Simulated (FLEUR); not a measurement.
# Energy of TiC along an even scaling of the cell

System: TiC (Fm-3m, 2 atoms in the cell).
Method: Kohn-Sham DFT of a periodic cell, PBEsol, all-electron, no spin polarisation (FLEUR MaX-R8.1 (later development tree)).

The 7 runs differ only in the geometry, by an even scaling of the cell at fixed fractional positions. The structure derives from a Materials Project entry.

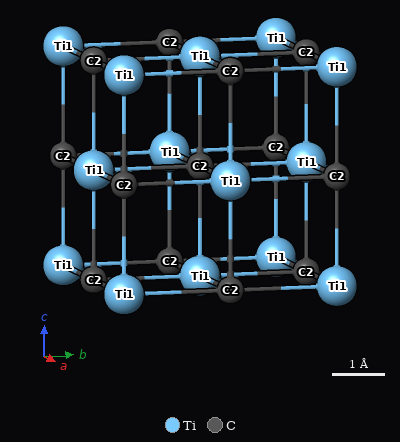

Figure 1. The structure of run 4 (ball-and-stick view of the cell 4 times as large as that of the calculation, set on its symmetry axes, seen slightly off an axis; atoms are numbered from 1 in the order of the input). An atom can appear more than once, as a periodic image.

## Input of run 4
```
<?xml version="1.0" encoding="UTF-8" standalone="no"?>
<fleurInput fleurInputVersion="0.39">
   <comment>
      TiC                                                                                                 
   </comment>
   <calculationSetup>
      <cutoffs Kmax="4.71" Gmax="14.6" GmaxXC="14.6" numbands="0"/>
      <scfLoop itmax="60" minDistance="0.00001" maxIterBroyd="15" imix="Anderson" alpha="0.05" precondParam="0.0" spinf="2.0" sdNocoIR="T"/>
      <coreElectrons ctail="T" frcor="F" kcrel="0" coretail_lmax="0"/>
      <xcFunctional name="PBEs" relativisticCorrections="F"/>
      <magnetism jspins="1"/>
      <soc l_soc="F" theta="0.0" phi="0.0" spav="F"/>
      <expertModes spex="0" secvar="F"/>
      <geometryOptimization l_f="T" forcealpha="1.0" forcemix="BFGS" epsdisp="0.0005" epsforce="0.0002"/>
      <ldaU l_linMix="F" mixParam="0.05" spinf="1.0"/>
   </calculationSetup>
   <cell>
      <bzIntegration valenceElectrons="16.0" mode="hist" fermiSmearingEnergy="0.00183747">
         <kPointListSelection listName="default-1"/>
         <!-- k-points included here -->
         <xi:include xmlns:xi="http://www.w3.org/2001/XInclude" href="kpts.xml"> </xi:include>
      </bzIntegration>
      <!-- symmetry operations included here -->
      <xi:include xmlns:xi="http://www.w3.org/2001/XInclude" href="sym.xml"> </xi:include>
      <bulkLattice scale="1.0">
         <bravaisMatrix>
            <row-1>    0.0000000000000000     4.0926154774783940     4.0926154774783940</row-1>
            <row-2>    4.0926154774783940     0.0000000000000000     4.0926154774783940</row-2>
            <row-3>    4.0926154774783940     4.0926154774783940     0.0000000000000000</row-3>
         </bravaisMatrix>
      </bulkLattice>
   </cell>
   <atomSpecies>
      <species name="Titanium (Ti)" element="Ti" atomicNumber="22">
         <mtSphere radius="2.08" gridPoints="711" logIncrement="0.017"/>
         <atomicCutoffs lmax="9" lnonsphr="9"/>
         <electronConfig flipSpins="F">
            <coreConfig>(1s1/2) (2s1/2) (2p1/2) (2p3/2)</coreConfig>
            <valenceConfig>(3s1/2) (3p1/2) (3p3/2) (4s1/2) (3d3/2) (3d5/2)</valenceConfig>
            <stateOccupation state="(3d3/2)" spinUp="0.400000" spinDown="0.400000"/>
            <stateOccupation state="(3d5/2)" spinUp="0.600000" spinDown="0.600000"/>
         </electronConfig>
         <energyParameters s="4" p="4" d="3" f="4"/>
         <lo type="SCLO" l="0" n="3" eDeriv="0"/>
         <lo type="SCLO" l="1" n="3" eDeriv="0"/>
         <lo type="SCLO" l="1" n="3" eDeriv="1"/>
         <lo type="SCLO" l="2" n="3" eDeriv="2"/>
         <lo type="SCLO" l="3" n="4" eDeriv="2"/>
      </species>
      <species name="Carbon (C)" element="C" atomicNumber="6">
         <mtSphere radius="1.59" gridPoints="543" logIncrement="0.019"/>
         <atomicCutoffs lmax="8" lnonsphr="8"/>
         <electronConfig flipSpins="F">
            <coreConfig>(1s1/2)</coreConfig>
            <valenceConfig>(2s1/2) (2p1/2) (2p3/2)</valenceConfig>
            <stateOccupation state="(2p1/2)" spinUp="0.333333" spinDown="0.333333"/>
            <stateOccupation state="(2p3/2)" spinUp="0.666667" spinDown="0.666667"/>
         </electronConfig>
         <energyParameters s="2" p="2" d="3" f="4"/>
         <lo type="SCLO" l="0" n="2" eDeriv="2"/>
         <lo type="SCLO" l="1" n="2" eDeriv="2"/>
         <lo type="SCLO" l="2" n="3" eDeriv="2"/>
      </species>
   </atomSpecies>
   <atomGroups>
      <atomGroup species="Titanium (Ti)">
         <relPos label="                   1">.0000000000 .0000000000 .0000000000</relPos>
         <force calculate="T" relaxXYZ="TTT"/>
      </atomGroup>
      <atomGroup species="Carbon (C)">
         <relPos label="                   2">1.000/2.000 1.000/2.000 1.000/2.000</relPos>
         <force calculate="T" relaxXYZ="TTT"/>
      </atomGroup>
   </atomGroups>
   <output dos="F" band="F" slice="F">
      <checks vchk="F" cdinf="F"/>
      <bandDOS minEnergy="-.5*Htr" maxEnergy="0.5*Htr" sigma="0.015" storeEVData="T"/>
      <vacuumDOS vacdos="F" integ="F" star="F" nstars="0" locx1="0.0" locy1="0.0" locx2="0.0" locy2="0.0" nstm="0" tworkf="0.0"/>
      <unfoldingBand unfoldBand="F" supercellX="1" supercellY="1" supercellZ="1"/>
      <plotting iplot="0" polar="F">
         <plot TwoD="T" vec1="  1.0  0.0  0.0" vec2="  0.0  1.0  0.0" vec3="  0.0  0.0  1.0" zero="  0.0  0.0  0.0" file="plot"/>
      </plotting>
      <chargeDensitySlicing numkpt="0" minEigenval="0.0" maxEigenval="0.0" nnne="0" pallst="F"/>
      <specialOutput eonly="F"/>
      <moessbauerParams electricFieldGradient="T" isomerShift="T" coreHyperfine="T" valenceHyperfine="T"/>
      <magneticCircularDichroism mcd="F" energyLo="-10.0" energyUp="0.0"/>
   </output>
  <!-- We include the file relax.xml here to enable relaxations (see documentation) -->
  <xi:include xmlns:xi="http://www.w3.org/2001/XInclude" href="relax.xml"> <xi:fallback/> </xi:include>
</fleurInput>
```

Command:
```bash
inpgen -f crystal.txt -profile fastHighL; fleur_MPI
```

Lattice vectors (Å) and fractional positions of run 4:
```
   0.000000    2.165719    2.165719
   2.165719    0.000000    2.165719
   2.165719    2.165719    0.000000
Ti  0.000000  0.000000  0.000000
C   0.500000  0.500000  0.500000
```

Run 2 has the same physical settings and fractional positions; its lattice vectors (Å) are:
```
   0.000000    2.136449    2.136449
   2.136449    0.000000    2.136449
   2.136449    2.136449    0.000000
```

## Results, with one run withheld

```tsv
run	volume per atom (Å³)	free energy per atom, from the lowest run given (meV)
1	9.548	10.21
2	9.752	?
3	9.955	0.00
4	10.158	5.39
5	10.361	16.92
6	10.564	33.88
7	10.767	55.89
```

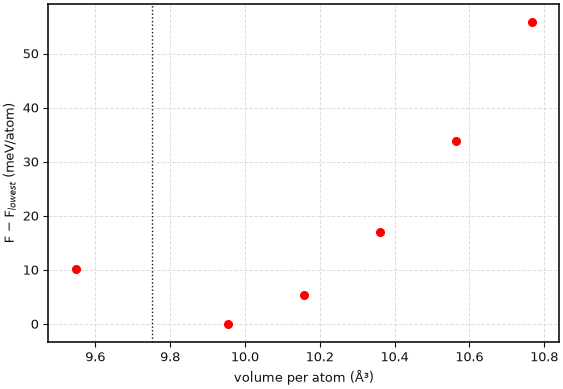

Figure 2. Free energy per atom of the runs given; the dotted line marks run 2.

Fit the runs given and predict run 2.

A cubic polynomial in V^(−2/3) (the Birch–Murnaghan form), fitted to the 6 runs given, misses them by at most 0.02 meV per atom. With x = V^(−2/3) − 0.21245 Å⁻², it reads F = 7.8938 − 3605.7 x + 3.9505e+05 x² − 47191 x³ (meV per atom). At run 2 it gives 1.34 meV per atom, and the run itself gives 1.34. The fit has its minimum at 9.891 Å³ per atom, where V d²F/dV² gives 267 GPa: the bulk modulus at this level, since symmetry fixes the shape and the positions.

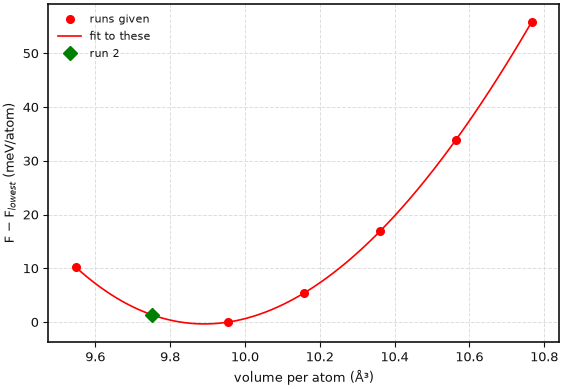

Figure 3. The fit and the withheld run.

## Output (run 2)
```
Welcome to FLEUR        (www.flapw.de)
      MaX-Release 8.1          (www.max-centre.eu)

 ========== k-point set info ==========
 Selected k-point list: default-1
 k-point list type: mesh
 11 x 11 x 11
 Number of k points: 56

 ------------Calculation Setup---------------------------
 Number of MPI-tasks      :            1
 Number of PE/node        :            1
 Number of OMP-threads    :            1
 Most efficient MPI parallelization for:
           1           2           4           7           8          14          28          56
 Additional eigenvalue parallelization possible
 Number of basis functions:          329
 Approximate size of matrices (H+S) per k-point:         0.002 GB
 --------------------------------------------------------

 Iteration:     1   Distance:      29.35964700 me/bohr^3

 Iteration:     2   Distance:      23.97253677 me/bohr^3

 Iteration:     3   Distance:       7.88262382 me/bohr^3

 Iteration:     4   Distance:       7.29954533 me/bohr^3

 Iteration:     5   Distance:       1.76144753 me/bohr^3

 Iteration:     6   Distance:       1.93490903 me/bohr^3

 Iteration:     7   Distance:       0.23622218 me/bohr^3

 Iteration:     8   Distance:       0.38079159 me/bohr^3

 Iteration:     9   Distance:       0.03697287 me/bohr^3

 Iteration:    10   Distance:       0.02179146 me/bohr^3

 Iteration:    11   Distance:       0.00325201 me/bohr^3

 Iteration:    12   Distance:       0.00069115 me/bohr^3

 Iteration:    13   Distance:       0.00009007 me/bohr^3

 Iteration:    14   Distance:       0.00001686 me/bohr^3

 Iteration:    15   Distance:       0.00000290 me/bohr^3

 ********************************************************************
 Run finished successfully
 Stop message:
   all done
 ********************************************************************
```

Wall times with 2 atoms in the input: PBEsol equation of state (6 runs), 45 to 49 s each; PBEsol single point, 82 s. They ran on one thread of Arm Neoverse N1. The times give a sense of scale, and aren't a controlled comparison. The hosts were shared, so the times are rough.
